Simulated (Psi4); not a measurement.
# CH2ClF (chlorofluoromethane) at BLYP/aug-cc-pVDZ

What is the vertical electron affinity of CH2ClF (chlorofluoromethane) at BLYP/aug-cc-pVDZ? The job is set up through a Python script.

Program for the calculation: Psi4 1.11.

1 further run of the same task is left out (set aside as unsound or not needed).

**What was measured.**

NIST CCCBDB quotes, for the gas: dipole moment 1.82 D.

How close the calculation comes is told below.

### 1 The system as given

The species is CH2ClF (5 atoms), meant as a singlet with charge 0. SMILES: `FCCl`. Geometry: relaxed at PBE0-D4/def2-TZVP.

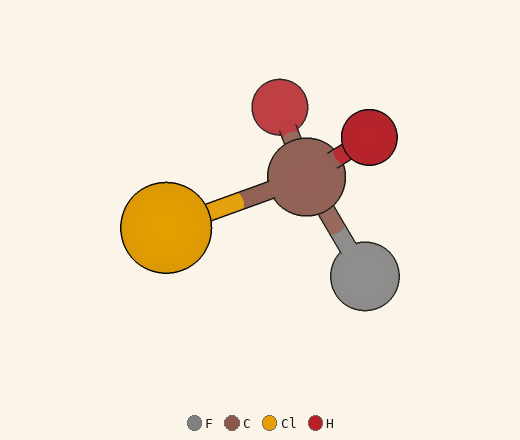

The structure, seen from a chosen angle (fluorine grey, carbon brown, chlorine amber, hydrogen red).

### 2 A single-point energy at BLYP/aug-cc-pVDZ

The input, ch2clf.py:

```python
import psi4

psi4.set_memory('2200 MB')
psi4.set_num_threads(1)
psi4.core.set_output_file('ch2clf.out', False)

geom = psi4.geometry("""
0 1
F     -0.970450     0.560520     0.766500
C      0.083560     0.089320     0.058070
Cl    -0.422970    -1.232890    -0.998060
H      0.832130    -0.302600     0.745580
H      0.477720     0.885670    -0.572080
symmetry c1
no_reorient
no_com
""")

psi4.set_options(dict(puream=True, e_convergence=1e-09, d_convergence=1e-08, scf_type='pk', dft_radial_points=99, dft_spherical_points=590))

e_tot, wfn = psi4.energy('blyp/aug-cc-pVDZ', molecule=geom, return_wfn=True)
psi4.oeprop(wfn, 'QUADRUPOLE', 'WIBERG_LOWDIN_INDICES', 'DIPOLE', title='BLYP')
print(f'blyp/aug-cc-pVDZ energy: {e_tot:.10f} Eh')
```

Run with:

```bash
$ python ch2clf.py
```

ch2clf.out:

```text
[...]
  Running in c1 symmetry.
[...]
  Nuclear repulsion =  101.669889195457586
[...]
  Multiplicity = 1
[...]
  Nalpha       = 17
  Nbeta        = 17
[...]
    Number of basis functions: 91
[...]
   @RKS iter   1:  -599.17249136784756   -6.58343e-02   6.13280e-03 DIIS/ADIIS
[...]
   @RKS iter  11:  -599.33308893495268   -1.89857e-11   8.78691e-09 DIIS
[...]
    Orbital Energies [Eh]
    ---------------------
    Doubly Occupied:
       1A   -100.758572     2A    -24.337607     3A    -10.064645
       4A     -9.188812     5A     -7.021582     6A     -7.010806
       7A     -7.010008     8A     -1.136768     9A     -0.792428
      10A     -0.621883    11A     -0.481913    12A     -0.476149
      13A     -0.443530    14A     -0.335907    15A     -0.335016
      16A     -0.285743    17A     -0.268819
[...]
  @RKS Final Energy:  -599.33308893495268
   => Energetics <=
    Nuclear Repulsion Energy =            101.6698891954575856
    One-Electron Energy =               -1028.8680910479056365
    Two-Electron Energy =                 372.6837402630815745
    DFT Exchange-Correlation Energy =     -44.8186273455863216
    Empirical Dispersion Energy =           0.0000000000000000
    VV10 Nonlocal Energy =                  0.0000000000000000
    Total Energy =                       -599.3330889349526842
[...]
 Multipole Moments:
 ------------------------------------------------------------------------------------
     Multipole            Electronic (a.u.)      Nuclear  (a.u.)        Total (a.u.)
 ------------------------------------------------------------------------------------
 L = 1.  Multiply by 2.5417464519 to convert [e a0] to [Debye]
 Dipole X            :         27.3043782          -26.6703284            0.6340497
 Dipole Y            :         28.2151719          -27.9593673            0.2558046
 Dipole Z            :         18.1006027          -18.0404594            0.0601432
 Magnitude           :                                                    0.6863470
 L = 2.  Multiply by 1.3450342976 to convert [e a0^2] to [Debye ang]
 Quadrupole XX       :        -63.3695497           44.5664275          -18.8031222
 Quadrupole XY       :        -14.5153001           14.9468873            0.4315871
[...]
```

The script printed:

```text
blyp/aug-cc-pVDZ energy: -599.3330889350 Eh
```

Wall time 9.9 s (1 thread of Intel Xeon 6975P-C (Granite Rapids), shared host); peak memory 1.2 GiB.

### 3 The doublet anion, same level

The input, ch2clf.xyz:

```xyz
5
CH2ClF
F     -0.970450     0.560520     0.766500
C      0.083560     0.089320     0.058070
Cl    -0.422970    -1.232890    -0.998060
H      0.832130    -0.302600     0.745580
H      0.477720     0.885670    -0.572080
```

The input, run.py:

```python
import psi4

psi4.set_memory('2200 MB')
psi4.set_num_threads(1)
psi4.set_output_file('run.log', False)

with open('ch2clf.xyz') as f:
    atoms = ''.join(f.readlines()[2:])
mol = psi4.geometry('-1 2\n' + atoms + 'symmetry c1')

psi4.set_options({
    'reference': 'uks',
    'puream': True,
    'e_convergence': 1e-09,
    'd_convergence': 1e-08,
    'scf_type': 'pk',
    'dft_radial_points': 99,
    'dft_spherical_points': 590,
    'maxiter': 100,
})

energy_value, wavefunction = psi4.energy("blyp/aug-cc-pVDZ", molecule=mol, return_wfn=True)
psi4.oeprop(wavefunction, "MULLIKEN_CHARGES", "WIBERG_LOWDIN_INDICES", "DIPOLE", title="BLYP")
print('E =', round(energy_value, 9))
for k, v in sorted(psi4.core.scalar_variables().items()):
    print(f'{k:45s} {v:18.10f}')
```

Run with:

```bash
$ python run.py
```

run.log:

```text
[...]
  Running in c1 symmetry.
[...]
  Nuclear repulsion =  101.669889195457586
[...]
  Multiplicity = 2
[...]
  Nalpha       = 18
  Nbeta        = 17
[...]
    Number of basis functions: 91
[...]
   @UKS iter   1:  -598.85924253172050    2.47415e-01   8.86984e-03 DIIS/ADIIS
[...]
   @UKS iter  14:  -599.31064177732321   -4.32010e-12   5.51614e-09 DIIS
[...]
   @S^2 Observed:                7.500517571E-01
[...]
    Orbital Energies [Eh]
    ---------------------
    Alpha Occupied:
       1A   -100.621746     2A    -24.197164     3A     -9.911585
       4A     -9.051914     5A     -6.884184     6A     -6.874187
       7A     -6.873395     8A     -0.995756     9A     -0.653187
      10A     -0.476793    11A     -0.338183    12A     -0.328918
      13A     -0.303899    14A     -0.194652    15A     -0.193979
      16A     -0.150787    17A     -0.130610    18A      0.074689
    Alpha Virtual:
      19A      0.092687    20A      0.103883    21A      0.129062
      22A      0.143599    23A      0.182521    24A      0.184732
      25A      0.192409    26A      0.194785    27A      0.204979
[...]
  @UKS Final Energy:  -599.31064177732321
   => Energetics <=
    Nuclear Repulsion Energy =            101.6698891954575856
    One-Electron Energy =               -1033.6200513601338571
    Two-Electron Energy =                 377.5498142770601362
    DFT Exchange-Correlation Energy =     -44.9102938897071198
    Empirical Dispersion Energy =           0.0000000000000000
    VV10 Nonlocal Energy =                  0.0000000000000000
    Total Energy =                       -599.3106417773232124
[...]
 Multipole Moments:
 ------------------------------------------------------------------------------------
     Multipole            Electronic (a.u.)      Nuclear  (a.u.)        Total (a.u.)
 ------------------------------------------------------------------------------------
 L = 1.  Multiply by 2.5417464519 to convert [e a0] to [Debye]
 Dipole X            :         -5.0352279            2.5379658           -2.4972621
 Dipole Y            :         -2.8506757            1.1537883           -1.6968874
 Dipole Z            :         -1.2164184            0.3578521           -0.8585663
 Magnitude           :                                                    3.1389299
[...]
  Mulliken Charges: (a.u.)
   Center  Symbol    Alpha    Beta     Spin     Total
       1     F     4.76680  4.66267  0.10413 -0.42947
       2     C     0.46556  2.50543 -2.03987  3.02901
       3    CL     8.75248  8.55493  0.19756 -0.30741
       4     H     2.00757  0.63849  1.36909 -1.64606
       5     H     2.00758  0.63849  1.36909 -1.64607
   Total alpha = 18.00000, Total beta = 17.00000, Total charge = -1.00000
  Wiberg Bond Indices using Orthogonal Lowdin Orbitals:
  Total Bond Index:
[...]
```

The script printed:

```text
E = -599.310641777
CURRENT ENERGY                                   -599.3106417773
CURRENT REFERENCE ENERGY                         -599.3106417773
DD SOLVATION ENERGY                                 0.0000000000
DFT FUNCTIONAL TOTAL ENERGY                      -599.3106417773
DFT TOTAL ENERGY                                 -599.3106417773
DFT VV10 ENERGY                                     0.0000000000
DFT XC ENERGY                                     -44.9102938897
GRID ELECTRONS ALPHA                               18.0001092499
GRID ELECTRONS BETA                                16.9999999780
GRID ELECTRONS TOTAL                               35.0001092278
NUCLEAR REPULSION ENERGY                          101.6698891955
ONE-ELECTRON ENERGY                             -1033.6200513601
PCM POLARIZATION ENERGY                             0.0000000000
PE ENERGY                                           0.0000000000
SCF ITERATION ENERGY                             -599.3106417773
SCF ITERATIONS                                     14.0000000000
SCF TOTAL ENERGY                                 -599.3106417773
TWO-ELECTRON ENERGY                               377.5498142771
XC GRID RADIAL POINTS                              99.0000000000
XC GRID SPHERICAL POINTS                          590.0000000000
XC GRID TOTAL POINTS                           282716.0000000000
```

It took 17 s on 1 thread of Intel Xeon 6975P-C (Granite Rapids), shared host; peak memory 1.2 GiB.

### 4 Outcome

At BLYP/aug-cc-pVDZ:

| quantity | value |
| --- | --- |
| singlet CH2ClF: total energy | -599.33309 Eh |
| singlet CH2ClF: dipole moment | 1.74 D |
| singlet CH2ClF: HOMO energy | -7.31 eV |
| singlet CH2ClF: LUMO energy | -0.81 eV |
| singlet CH2ClF: HOMO–LUMO gap | 6.50 eV |
| doublet anion: total energy | -599.31064 Eh |
| doublet anion: HOMO energy (highest over α and β) | 2.03 eV |
| doublet anion: LUMO energy (lowest over α and β) | 2.52 eV |
| doublet anion: ⟨S²⟩ | 0.750 |
| vertical electron affinity (to the doublet anion) | -0.611 eV |

In words: The anion lies 0.61 eV (14.1 kcal/mol) above the neutral: the electron isn't bound at this level, and such a value depends on the basis. At BLYP/aug-cc-pVDZ: Experiment gives 1.82 D for the dipole moment (NIST CCCBDB), so the computed value is 0.08 D (4 %) too low. Mulliken charges (doublet anion) run from -1.65 on H5 to +3.03 on C2; in a basis this large or diffuse they mean little. The HOMO (doublet anion) lies at positive energy, 2.03 eV, as semi-local functionals often give for anions; only total energies tell whether the electron is bound.
